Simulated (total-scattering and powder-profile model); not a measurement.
# G(r) of CaF₂ with X-rays and with neutrons

CaF₂ (space group Pnma, No. 62), with a = 5.929 Å, b = 3.564 Å and c = 6.992 Å (computed by DFT). Both functions were computed from this structure, cut at Q = 25 Å⁻¹.

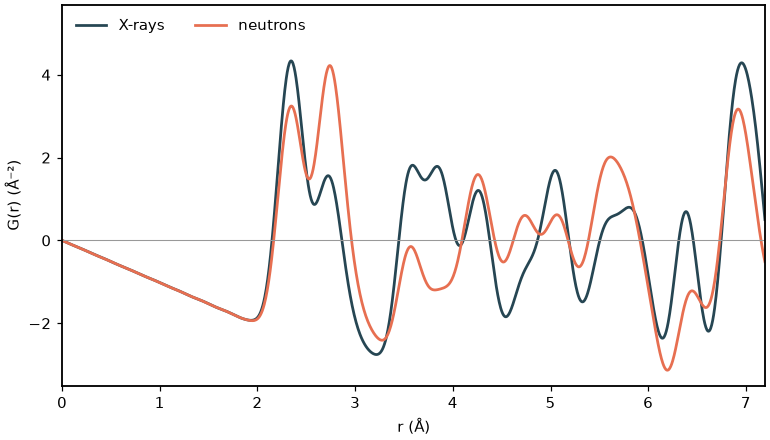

Every pair of atoms contributes at the same distance to both curves, but not with the same weight, since it counts by the product of what both atoms scatter. Ca–Ca pairs, nearest at 3.54 Å, have a weight of 2.49 with X-rays and 0.78 with neutrons (1 would be a pair of average scatterers). X-rays weigh atoms by their electrons (Ca 20 and F 9), neutrons by nuclear scattering lengths (Ca 4.7 fm and F 5.7 fm). This is not the usual form of CaF₂, which has the space group Fm3̄m.
